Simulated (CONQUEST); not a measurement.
Y: band-structure run

The run: band-structure run of Y (4 atoms in the cell). Method and program: Kohn-Sham DFT of a periodic cell, LDA-PZ, PseudoDojo NC LDA, no spin polarisation (CONQUEST 1.3).

The structure derives from an entry of the Crystallography Open Database. The geometry was changed: volume scaled by 1.15.

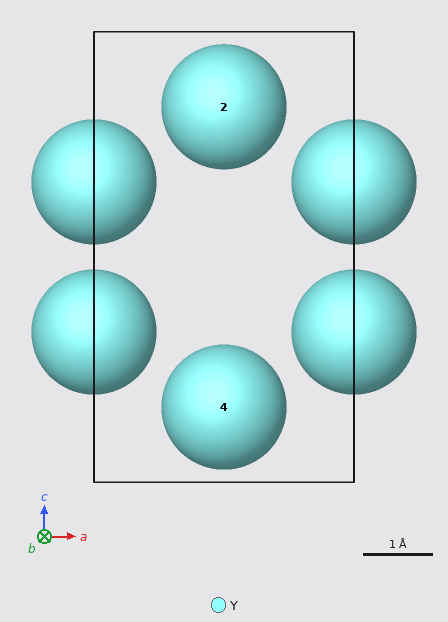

*The structure (spheres-only view of the cell of the calculation, along the b axis; atoms are numbered from 1 in the order of the input).*

### Input
```
IO.Title Y
IO.Coordinates coords.dat
IO.FractionalAtomicCoords T
IO.Iprint 2
IO.Iprint_init 1
General.NumberOfSpecies 1
General.PseudopotentialType hamann
General.FunctionalType 1
General.DifferentFunctional T
AtomMove.TypeOfRun static
AtomMove.FullStress T
Grid.GridCutoff 120
DM.SolutionMethod diagon
Diag.MPMesh F
Diag.kT 0.00183747
minE.SCTolerance 1e-6
SC.MaxIters 100
General.NeutralAtom F
minE.SelfConsistent F
General.LoadRho T
Diag.KspaceLines T
Diag.NumKptLines 12
Diag.NumKpts 6
IO.writeDOS T
%block ChemicalSpeciesLabel
1 88.910 Y
%endblock
%block Diag.KpointLines
0.000000 0.000000 0.000000
0.500000 0.000000 0.000000
0.500000 0.000000 0.000000
0.500000 0.500000 0.000000
0.500000 0.500000 0.000000
0.000000 0.500000 0.000000
0.000000 0.500000 0.000000
0.000000 0.000000 0.000000
0.000000 0.000000 0.000000
0.000000 0.000000 0.500000
0.000000 0.000000 0.500000
0.500000 0.000000 0.500000
0.500000 0.000000 0.500000
0.500000 0.500000 0.500000
0.500000 0.500000 0.500000
0.000000 0.500000 0.500000
0.000000 0.500000 0.500000
0.000000 0.000000 0.500000
0.000000 0.500000 0.000000
0.000000 0.500000 0.500000
0.500000 0.000000 0.500000
0.500000 0.000000 0.000000
0.500000 0.500000 0.000000
0.500000 0.500000 0.500000
%endblock
```

Hardware: 1 thread of Intel Xeon (Granite Rapids), 16 GiB of memory available, shared host.

Launched with:
```bash
Conquest (self-consistent run, then this one in the same folder)
```

### The program's output
```
Simulation cell dimensions:     7.2213 a0 x    11.3457 a0 x    12.5076 a0

      Atomic coordinates (a0)
         Atom         X         Y         Z  Species
            1    0.0000    8.5093    4.1692        1
            2    3.6106    8.5093   10.4230        1
            3    0.0000    2.8364    8.3384        1
            4    3.6106    2.8364    2.0846        1
    Using
        This calculation includes non-local pseudopotentials,
         with a maximum core radius of      8.83777598

    Job title: Y
    Job to be run: static calculation

    Ground state search:
      Support functions represented with PAO basis
      1:1 PAO to SF mapping
      Non-spin-polarised electrons
      Solving for the K matrix using diagonalisation
      Using Fermi-Dirac smearing

    Integration grid size:     36 x   60 x   64

    Integration grid spacing:  0.201 a0 x 0.189 a0 x 0.195 a0

    Number of species:  1
    --------------------------------------------------------
    |   #  mass (au)  Charge (e)  SF Rad (a0)  NSF  Label  |
    --------------------------------------------------------
    |   1     88.910      11.000        9.227   19  Y      |
    --------------------------------------------------------

    The functional used will be LDA PZ81

           radial cut-off to be used is taken to be max PAO cut-off radius for this species:    8.837776

           greatest ang. mom. for making density from PAOs:  2
    Minimum blocs/proc is     2160. Maximum blocs/proc is     2160

         edge lengths of orthorhombic supercell:    7.221291   11.345707   12.507644 a.u.

         set_ewald: cartesian components of real-cell primitive translations vectors:

         vector no:  1:    7.221291    0.000000    0.000000
         vector no:  2:    0.000000   11.345707    0.000000
         vector no:  3:    0.000000    0.000000   12.507644

         volume of real-space cell:        1024.759497

         const_zeta_0:  0.142859067326E+01 const_zeta_1:  0.285718134653E+01
         const_phi_0:  0.515323997226E+01 const_phi_1:  0.515323997226E+01
         total charge:  0.440000000000E+02 mean-square charge:  0.121000000000E+03
         mean number density:  0.390335489684E-02 mean interparticle distance:  0.393995368878E+01

         cartesian components of reciprocal-space primitive vectors:

         basis vector no:  1:    0.870092    0.000000    0.000000
         basis vector no:  2:    0.000000    0.553794    0.000000
         basis vector no:  3:    0.000000    0.000000    0.502348

         radius of sphere inscribed in real-space cell:    3.610646

         no. of atoms in cell:    4

         lower bound on inter-particle separation:    3.610646

         run_mode:  0
 Ewald gamma:  0.490631282559E-01
 Ewald real_space cutoff distance:  0.232649835178E+02
 Ewald recip-space cutoff wavevector:  0.228290574041E+01

         set_ewald: Ewald Gaussian self-energy: -0.604850498534E+02 Ewald net-charge energy: -0.604850498534E+02

         integer limits for recip-space covering set:    2    4    4

         nos of partitions in cell edges:    1    2    2

         partition cell vectors:

         partition cell vector no:    1       7.221291    0.000000    0.000000
         partition cell vector no:    2       0.000000    5.672854    0.000000
         partition cell vector no:    3       0.000000    0.000000    6.253822

         diameter of sphere circumscribed round partition cell:   11.110293

        +++ ng_cover:      1080
        +++ ncoverx, y, z:       9      12      10
        +++ nspanlx, y, z:       4       5       4
        +++ nx_origin, y, z:       1       1       1
    set_atom_dens: In set_atomic_density, electrons :      44.000000000000
 matrix_size & matrix_size_padH =           76          76

         ++++++ Ewald real-space energy:  0.107057989793E+02

         Ewald total energy: -0.110024513945E+03
          Harris-Foulkes Energy            :      -163.369982582990417 Ha
          GroundState Energy (E-(1/2)TS)   :      -163.371342285414244 Ha
          Free Energy (E-TS)               :      -163.372701987838070 Ha
          DFT Total Energy                 :      -163.408106130785541 Ha
          Total number of electrons        :        44.000207213382893
      | Number of electrons      =        44.000207
      |* band energy as 2Tr[K.H] =       -54.427456862094559 Ha
      |  ion-ion energy          =      -110.024513945345348 Ha
      |  Ha correction           =       -28.800559521220517 Ha
      |  XC correction           =        -3.672061786137853 Ha
      | GS Energy as E-(1/2)TS   =      -163.371342285414244 Ha
      | Free Energy as E-TS      =      -163.372701987838070 Ha
      |* Harris-Foulkes energy   =      -163.369982582990417 Ha
      |* DFT total energy        =      -163.408106130785541 Ha
      |  estimated accuracy      =         0.038123547795124 Ha
    get_E_and_F: Change in energy during last step of electronic optimisation:  0.00000E+00

    BIBLIOGRAPHY: Please consider citing the following references in the conquest.bib file

    CONQUEST:         Bowler2002pt, Miyazaki2004, Nakata2020
    Basis:            Bowler2019
    DM:               Bowler:2006xr
    Pseudopotentials: Hamann2013, Bowler2019
    XC functional:    Perdew1981

    Warnings written to file Conquest_warnings; please check
```

### File coords.dat
```
    7.2212914639     0.0000000000     0.0000000000
    0.0000000000    11.3457073156     0.0000000000
    0.0000000000     0.0000000000    12.5076437130
4
  0.0000000000   0.7500000000   0.3333333330 1 T T T
  0.5000000000   0.7500000000   0.8333333330 1 T T T
  0.0000000000   0.2500000000   0.6666666670 1 T T T
  0.5000000000   0.2500000000   0.1666666670 1 T T T
```

### Key numbers

```json
{"quantity": "outcome", "value": "converged"}
{"quantity": "space group (tolerance 0.01 Å)", "value": "P6₃/mmc (194)"}
{"quantity": "electrons treated", "value": "44"}
{"quantity": "Fermi energy of the self-consistent step", "value": "−13.013 eV"}
{"quantity": "gap on the band path", "value": "0.00 eV"}
{"quantity": "wall time", "value": "7.1 s"}
{"quantity": "peak memory", "value": "0.68 GiB"}
```

### Notes

Settings chosen away from the usual ones: General.NeutralAtom set to F. Further notes kept with the run: read_and_write: Functional in input file differs to pseudopotential but proceeding: 1 -1012.
